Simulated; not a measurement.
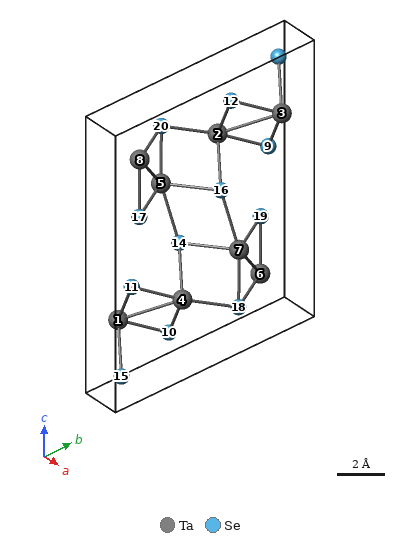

*The structure as given in the input (ball-and-stick view of the cell of the calculation, seen slightly off an axis; atoms are numbered from 1 in the order of the input).*

**Single-point calculation of Ta$_{2}$Se$_{3}$ (part 1 of 2)**

System: Ta$_{2}$Se$_{3}$ (P2₁/m, 20 atoms in the cell).
Method: DFT PBEsol, scalar-relativistic, plane waves, PAW, no spin polarisation.

The structure derives from a Materials Project entry. It belongs to a series of runs on one base structure; here: the relaxed cell repeated 2 times. Figures and captions count atoms from 1; the log counts them from 0 in places.

## Log
```
Engine: dft, aarch64-unknown-linux-gnu
Pseudopotentials: kind: paw
Pseudopotential: Ta, paw, valence charge 13, recommended cutoff 420 eV (normal), Ta.paw
Pseudopotential: Se, paw, valence charge 16, recommended cutoff 420 eV (normal), Se.paw
Functional definition: PBEsol
  exchange = pbesol_x
  correlation = pbesol_c
Crystal: 20 atoms, lattice volume = 387.161 Å³
Basis set: ecut = 420 eV, 7605 PW (Γ), exchange–correlation on 48×144×180 points (8 copies of the dense FFT grid, shifted against one another)
Bands: 178, of which v1, the nominal top of the filled ones, is band 148 counted from 1 (147 counted from 0)
Symmetry: 8 space group operations
Space group: P21/m (ITA 11), of the structure as read, at distance tolerance 7.3e-5 Å
k-points: 70 of 192
Non-local potential: Ta, projectors of the file, l = 0: 3, l = 1: 2, l = 2: 2, l = 3: 1
Non-local potential: Se, projectors of the file, l = 0: 2, l = 1: 2, l = 2: 3, l = 3: 1
PAW form: soft (Blöchl's): semilocal exchange-correlation on the pseudo side does not see the compensation charge
PAW frozen core: Ta, regenerated for the run's functional, and the local potential with it (the file was generated under x = pbe(κ = 0.804, μ = 0.2195149727645171), c = pbe(β = 0.06672455060314922))
PAW frozen core: Se, regenerated for the run's functional, and the local potential with it (the file was generated under x = pbe(κ = 0.804, μ = 0.2195149727645171), c = pbe(β = 0.06672455060314922))
PAW one-centre angular grid: Ta, 590 points (default); XC on 64 Gauss nodes
PAW one-centre angular grid: Se, 590 points (default); XC on 64 Gauss nodes
Initial density: superposition of atomic densities (neutral atoms: chi_scale 0, normalization atom), corrected by the library's trained network
Initial wavefunctions: pseudopotential atomic-orbital guess
Functional: x = pbesol(κ = 0.804, μ = 0.12345679012345678), c = pbesol(β = 0.046)
SCF iter   1: F=—  HF=-143558.455329 eV  |F-HF|=—  |Δ(HF+E_count)|=         —  Δρ=4.95e-3  dr2=1.45e-1  ethr=1.77e-3  ⟨swp⟩=5.1  Hψ=48305  notcnv=0
preconditioner: auto → LDOS  [metal: Δε(μ)=0.002 eV  Ē_g=8.429 eV  σ=0.150 eV  W_gap=0.01  n_scr=122 (ndim 8)  ℏωp=20.0 eV  f_vac=0.011  D(μ)=7.78/eV (n_scr^D=30)  β→1.0]
SCF iter   2: F=—  HF=-143558.455888 eV  |F-HF|=—  |Δ(HF+E_count)|=   5.59e-4  Δρ=2.77e-3  dr2=6.85e-2  ethr=4.89e-5  ⟨swp⟩=2.0  Hψ=24251  notcnv=0  defer=253
SCF iter   3: F=—  HF=-143558.436395 eV  |F-HF|=—  |Δ(HF+E_count)|=   1.95e-2  Δρ=4.75e-4  dr2=1.37e-3  ethr=2.31e-5  ⟨swp⟩=2.0  Hψ=20812  notcnv=0  defer=253
SCF iter   4: F=—  HF=-143558.436158 eV  |F-HF|=—  |Δ(HF+E_count)|=   2.37e-4  Δρ=1.03e-4  dr2=6.03e-5  ethr=4.63e-7  ⟨swp⟩=2.0  Hψ=20820  notcnv=0  defer=253
SCF iter   5: F=—  HF=-143558.436373 eV  |F-HF|=—  |Δ(HF+E_count)|=   2.15e-4  Δρ=2.46e-5  dr2=2.42e-6  ethr=2.04e-8  ⟨swp⟩=2.2  Hψ=17850  notcnv=0  defer=237
SCF iter   6: F=—  HF=-143558.436373 eV  |F-HF|=—  |Δ(HF+E_count)|=   1.33e-7  Δρ=8.68e-6  dr2=3.33e-7  ethr=8.17e-10  ⟨swp⟩=2.0  Hψ=19477  notcnv=0  defer=228
SCF iter   7: F=-143558.436373 eV  HF=-143558.436373 eV  |F-HF|=1.10e-8  |Δ(HF+E_count)|=   1.17e-8  Δρ=2.75e-6  dr2=2.75e-8  ethr=3.38e-11  ⟨swp⟩=12.7  Hψ=88489  notcnv=0
SCF 1 converged in 7 iterations: F = -143558.436373 eV  dr2 = 2.75e-8
  greatest PAW one-centre occupation: 1.000 electrons in one spin orbital (limit 2), on the Se atom at site 19 (counted from 0), in its partial waves of l = 2
SCF converged after 7 iterations
Free energy (F): -143558.436373 eV
Harris-Foulkes:  -143558.436373 eV  (|F-HF|=1.10e-8)
Internal energy: -143558.347385 eV  (E = F + TS)
E sigma→0 (E₀):  -143558.391879 eV
Entropy (-TS):   -0.088988 eV (-4.449 meV/atom)
Fermi energy:    14.438659 eV
--- Per-component energies (eV) ---
  E_band       = -4940.110909
  E_kinetic    = 4378.002049
  E_local      = -31231.057748  (includes V_loc(G=0)·N_el)
  E_nonlocal   = -6969.149701
  E_hartree    = 15011.248968
  E_xc         = -2989.063268
  E_vxc        = -2825.485662  (∫ρ·V_xc dr)
  E_paw        = -88598.780392  (= ΣΔE_a)
  E_vpaw       = 1685.085899  (= ΣTr[D̂ρ^β])
  E_aug_tail   = -0.005993  (compensation charges beyond the density's cutoff)
  E_ewald      = -33173.351878
  E_core_change = 13.810577  (= ΣΔE_core)
  E_smearing   = -0.088988  (= −TS)
  E_closure    = 0.000000  (closes the sum)
  Σ components = -143558.436373   (vs F -143558.436373, Δ=0.00e0)
--- Forces (eV/Å), atoms counted from 1 ---
  atom   1  Ta    -0.00376960    -0.00000000     0.01318930
  atom   2  Ta    -0.00376960    -0.00000000     0.01318930
  atom   3  Ta     0.00376960     0.00000000    -0.01318930
  atom   4  Ta     0.00376960     0.00000000    -0.01318930
  atom   5  Ta    -0.00854365    -0.00000000    -0.01294534
  atom   6  Ta    -0.00854365    -0.00000000    -0.01294534
  atom   7  Ta     0.00854365    -0.00000000     0.01294534
  atom   8  Ta     0.00854365    -0.00000000     0.01294534
  atom   9  Se    -0.01204917    -0.00000000     0.00680476
  atom  10  Se    -0.01204917    -0.00000000     0.00680476
  atom  11  Se     0.01204917     0.00000000    -0.00680476
  atom  12  Se     0.01204917     0.00000000    -0.00680476
  atom  13  Se    -0.00780581    -0.00000000     0.00260907
  atom  14  Se    -0.00780581    -0.00000000     0.00260907
  atom  15  Se     0.00780581    -0.00000000    -0.00260907
  atom  16  Se     0.00780581    -0.00000000    -0.00260907
  atom  17  Se     0.01526810     0.00000000     0.00957643
  atom  18  Se     0.01526810     0.00000000     0.00957643
  atom  19  Se    -0.01526810     0.00000000    -0.00957643
  atom  20  Se    -0.01526810     0.00000000    -0.00957643
  max |Σ_I F_I| component: 3.47e-18 eV/Å
--- Stress (GPa, compression-positive) ---
        0.055146       0.000000       0.046309
        0.000000       0.004685       0.000000
        0.046309       0.000000       0.036007
  P = ⅓ Tr σ = 0.0319 GPa (0.319 kbar)
--- Band table (eV; the first three rows and the last of 70) ---
  k-point 0: bands = ["-53.8821", "-53.8820", "-53.8432", "-53.8431", "-53.8404", "-53.8403", "-53.8181", "-53.8181", "-34.0997", "-34.0997", "-34.0986", "-34.0986", "-34.0938", "-34.0938", "-34.0936", "-34.0936", "-34.0882", "-34.0882", "-34.0880", "-34.0880", "-34.0866", "-34.0866", "-34.0861", "-34.0861", "-34.0814", "-34.0814", "-34.0814", "-34.0814", "-33.8821", "-33.8821", "-33.8813", "-33.8813", "-33.8755", "-33.8755", "-33.8753", "-33.8753", "-33.8626", "-33.8626", "-33.8625", "-33.8625",
      "-33.8561", "-33.8561", "-33.8561", "-33.8561", "-33.8527", "-33.8527", "-33.8526", "-33.8526", "-33.5110", "-33.5108", "-33.5107", "-33.5106", "-33.5036", "-33.5036", "-33.5035", "-33.5035", "-33.4915", "-33.4910", "-33.4906", "-33.4901", "-33.4890", "-33.4885", "-33.4882", "-33.4876", "-33.4823", "-33.4822", "-33.4809", "-33.4807", "-20.6365", "-20.6277", "-20.5764", "-20.5763", "-20.5006", "-20.4990", "-20.4382", "-20.4374", "-20.3898", "-20.3891", "-20.3866", "-20.3866",
      "-20.3610", "-20.3600", "-20.3069", "-20.3069", "-20.2872", "-20.2870", "-20.2663", "-20.2657", "-20.2284", "-20.2283", "-20.1967", "-20.1870", "-1.0997", "-0.3983", "-0.3247", "-0.0536", "0.1710", "0.2064", "0.2417", "0.4292", "0.6905", "0.8725", "0.9988", "1.0317", "7.2658", "7.4469", "7.7332", "7.8272", "8.1417", "8.1512", "8.3050", "9.0011", "9.0340", "9.1376", "9.1942", "9.4183", "9.6186", "9.9522", "10.5037", "10.5285",
      "10.7970", "11.0747", "11.0975", "11.1415", "11.2629", "11.3628", "11.4154", "11.6646", "11.7198", "11.7992", "11.8409", "12.1001", "12.1605", "12.1831", "12.2107", "12.5321", "12.5435", "12.6316", "12.9631", "13.2311", "13.3065", "13.3178", "13.3335", "13.3421", "13.4059", "13.7844", "13.9507", "14.1053", "14.5409", "14.7429", "14.9014", "14.9120", "15.0544", "15.1980", "15.3775", "15.5119", "15.8894", "16.1687", "16.8039", "16.9803",
      "16.9946", "17.0483", "17.1194", "17.1302", "17.2066", "17.2903", "17.3938", "17.4560", "17.4923", "17.5848", "17.7100", "17.7303", "17.8922", "18.1592", "18.2538", "18.3099", "18.3123", "18.4399"]
  k-point 1: bands = ["-53.8821", "-53.8820", "-53.8431", "-53.8431", "-53.8404", "-53.8403", "-53.8181", "-53.8181", "-34.0997", "-34.0997", "-34.0986", "-34.0986", "-34.0938", "-34.0938", "-34.0936", "-34.0936", "-34.0882", "-34.0882", "-34.0880", "-34.0880", "-34.0866", "-34.0866", "-34.0861", "-34.0861", "-34.0814", "-34.0814", "-34.0814", "-34.0814", "-33.8821", "-33.8821", "-33.8813", "-33.8813", "-33.8755", "-33.8755", "-33.8753", "-33.8753", "-33.8626", "-33.8626", "-33.8625", "-33.8625",
      "-33.8561", "-33.8561", "-33.8561", "-33.8561", "-33.8527", "-33.8527", "-33.8526", "-33.8526", "-33.5110", "-33.5109", "-33.5107", "-33.5106", "-33.5036", "-33.5036", "-33.5035", "-33.5035", "-33.4914", "-33.4911", "-33.4905", "-33.4902", "-33.4890", "-33.4886", "-33.4880", "-33.4877", "-33.4823", "-33.4822", "-33.4809", "-33.4808", "-20.6352", "-20.6290", "-20.5764", "-20.5763", "-20.5003", "-20.4992", "-20.4381", "-20.4375", "-20.3897", "-20.3892", "-20.3866", "-20.3866",
      "-20.3609", "-20.3601", "-20.3069", "-20.3069", "-20.2872", "-20.2870", "-20.2662", "-20.2658", "-20.2284", "-20.2284", "-20.1953", "-20.1884", "-1.0457", "-0.6500", "-0.1350", "0.0201", "0.0639", "0.2579", "0.2847", "0.4342", "0.6874", "0.8408", "0.9894", "1.0141", "7.3588", "7.4973", "7.5575", "8.0249", "8.0969", "8.1872", "8.3028", "8.4863", "8.9990", "9.1366", "9.2210", "9.4485", "9.9773", "10.1222", "10.4477", "10.7844",
      "10.8132", "11.0851", "11.1326", "11.1365", "11.1942", "11.3171", "11.4149", "11.4445", "11.7021", "11.7050", "11.8096", "11.9759", "12.1646", "12.1829", "12.3452", "12.5420", "12.5702", "12.6582", "12.8391", "12.9895", "13.2575", "13.3028", "13.3410", "13.4633", "13.4817", "13.6690", "14.1647", "14.2285", "14.5749", "14.7553", "14.8670", "14.8992", "15.0319", "15.1096", "15.4785", "15.5396", "15.7914", "16.0094", "16.8383", "16.9543",
      "16.9715", "17.0629", "17.1131", "17.1779", "17.2163", "17.2827", "17.3335", "17.4857", "17.5441", "17.5921", "17.9072", "17.9384", "18.0314", "18.1643", "18.3169", "18.3173", "18.3920", "18.5045"]
```

The PBEsol single point behind this (20 atoms in its input) took 3.4 min of wall time on 2 threads of Arm Neoverse V2, with a peak memory of 3.1 GiB. Launch command: `dft run input.yaml --threads 2 --pin off --max-ram 5120MiB --backend cpu --events-out ev --progress --plain --runs-dir out`. The host was shared with other jobs. The program was a development build.
